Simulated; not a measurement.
# CH6FSSi (charge −1): single-point calculation

CH6FSSi, charge −1, computed with RKS PBE0-D4/def2-TZVPPD.

The geometry is a transition state. The reaction was set up to form C2–S4 and to break F1–C2 (atoms counted from 1 in the order of the input); sticks are drawn by distance alone. The geometry comes from this level: PBE0-D4/def2-TZVPD.

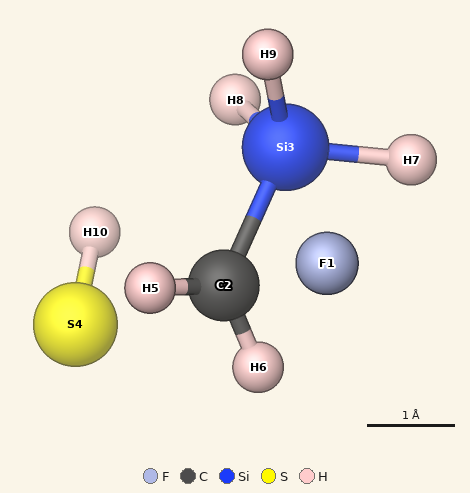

**Figure 1.** The structure as given in the input (ball-and-stick view, seen at a tilt; atoms are numbered from 1 in the order of the input). Bond lengths as drawn: C–H 1.08 Å, C–Si 1.85 Å, H–S 1.34 Å and H–Si 1.49 to 1.50 Å.

## Input file
```yaml
crystal:
  periodic: [false, false, false]
  atoms:
    - {symbol: F, position_ang: [-0.571087, -1.423982, -1.580129]}
    - {symbol: C, position_ang: [-0.757031, -0.532267, -0.048464]}
    - {symbol: Si, position_ang: [0.863940, 0.168573, -0.593473]}
    - {symbol: S, position_ang: [-1.114967, 0.672778, 2.126022]}
    - {symbol: H, position_ang: [-0.812131, -1.410267, 0.572002]}
    - {symbol: H, position_ang: [-1.691708, -0.069509, -0.315665]}
    - {symbol: H, position_ang: [0.723326, 0.883622, -1.893475]}
    - {symbol: H, position_ang: [1.478825, 1.177973, 0.328132]}
    - {symbol: H, position_ang: [1.892362, -0.902891, -0.716312]}
    - {symbol: H, position_ang: [-0.011628, 1.435970, 2.121463]}
basis:
  gaussian: {orbitals: "def2-TZVPPD.json"}
total_charge: -1
hamiltonian: {xc: pbe0, dispersion: d4}
output: {orbitals: {seedname: orbitals}}
```

Run on 8 threads of Intel Xeon, 31 GiB of memory available, shared host.

Launch command:
```bash
dft run in.yaml --threads 8 --pin off --events-out ev --progress --plain --max-ram 19148MiB
```

## Output
```
Functional definition: PBE0
  name "PBE0"
  cite "Adamo & Barone, J. Chem. Phys. 110, 6158 (1999) doi:10.1063/1.478522"
  cite "Perdew, Burke & Ernzerhof, Phys. Rev. Lett. 77, 3865 (1996) doi:10.1103/PhysRevLett.77.3865"
  parent pbe
  parameter a = 0.25
  parameter kappa = 0.804
  parameter beta = 0.06672455060314922
  exchange = (1 - a)*pbe_x(kappa = kappa, mu = beta*pi^2/3) + a*exact_x
  correlation = pbe_c(beta = beta)
1403 factors; their error is unknown
mean field evaluation 1: about -22554.4360 eV, gradient 2.5e1 eV
mean field evaluation 2: about -22553.1102 eV, gradient 3.8e1 eV
mean field evaluation 4: about -22555.9688 eV, gradient 2.3e0 eV
mean field evaluation 8: about -22555.9781 eV, gradient 6.3e-2 eV
mean field evaluation 16: about -22556.0202 eV, gradient 3.1e-5 eV
mean field -22556.02022490 eV, -828.9184542456 hartree, gradient 3.1e-5 eV, S^2 0.000000; 0 other end points of the search recorded, 0 dependent functions left out
reference -22556.02027438 eV, -828.9184560638 hartree; 26, 26 occupied and 252, 252 virtual orbitals, 1403 factors
Total energy: -22556.21477094 eV, -828.9256036807 hartree
```

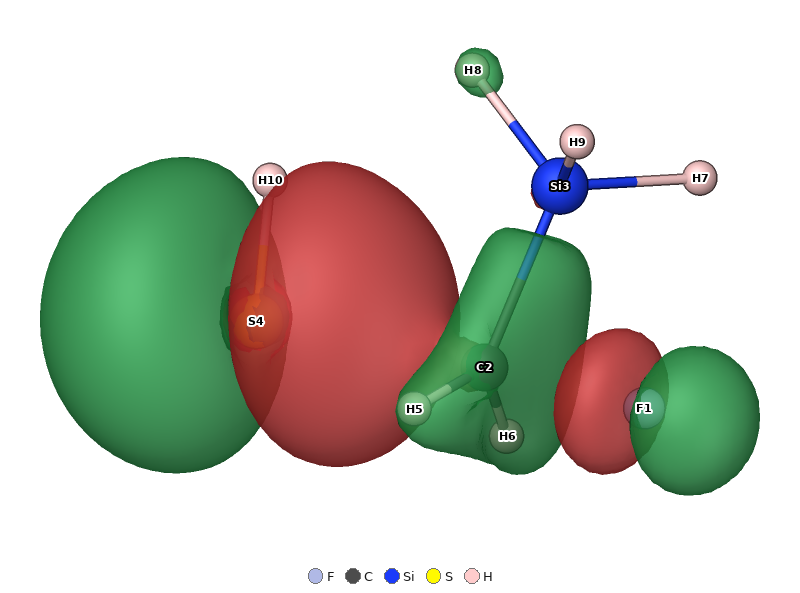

**Figure 2.** One frontier orbital at ±0.08 Å⁻³ᐟ² (green and red are the two phases), seen at an oblique angle. The HOMO−1, at −1.68 eV.

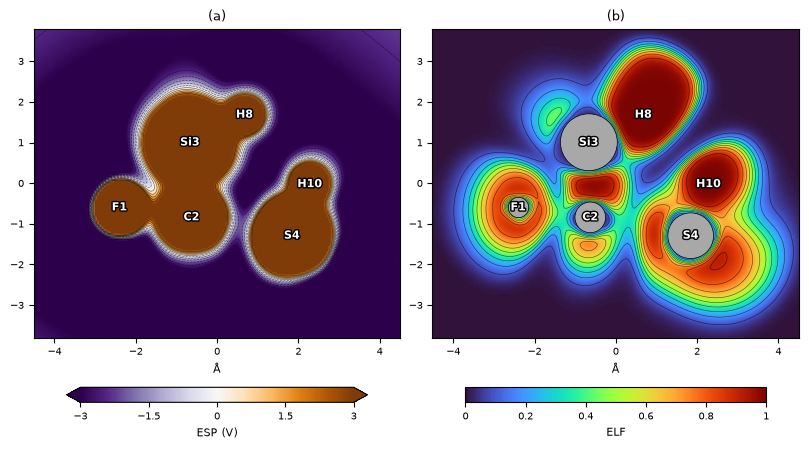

**Figure 3.** (a) molecular electrostatic potential; (b) electron localisation function on the plane of atoms C2, Si3 and H8. Grey discs, where drawn, cover atomic cores. Atoms in the plane: F, C, Si, S and H. C2···F1 (1.78 Å): the ELF peaks at about 0.80 between the atoms. C–F (1.78 Å): the ELF peaks at about 0.80 between the atoms. C–Si (1.85 Å): the ELF peaks at about 1 between the atoms, which marks a covalent bond. S–H (1.34 Å): the ELF climbs to about 1 towards the hydrogen, as it does in any bond to H. Si–H (1.50 Å): the ELF climbs to about 1 towards the hydrogen.

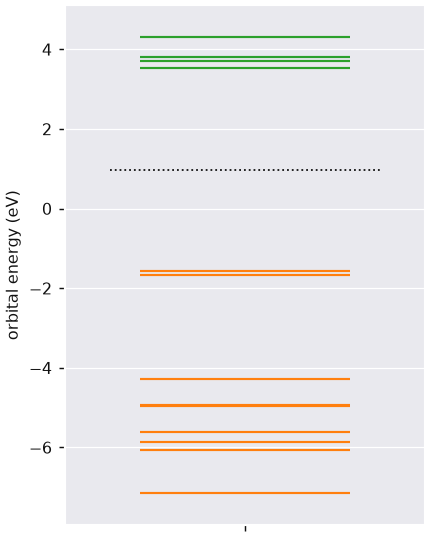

**Figure 4.** Orbital energies near the frontier; the dotted line parts filled from empty levels, and levels within 0.02 eV of each other stand side by side. Highest filled −1.58 eV, lowest empty 3.53 eV, 5.11 eV apart.

## Summary

```csv
quantity,value
outcome,converged
total energy,−22556.2148 eV
mean-field energy,−22556.0203 eV
dispersion energy,−0.1945 eV
SCF solution under orbital rotations,stable
HOMO,−1.58 eV
LUMO,3.53 eV
wall time,1.1 s (CPU time 7.5 s)
peak memory,0.77 GiB
```
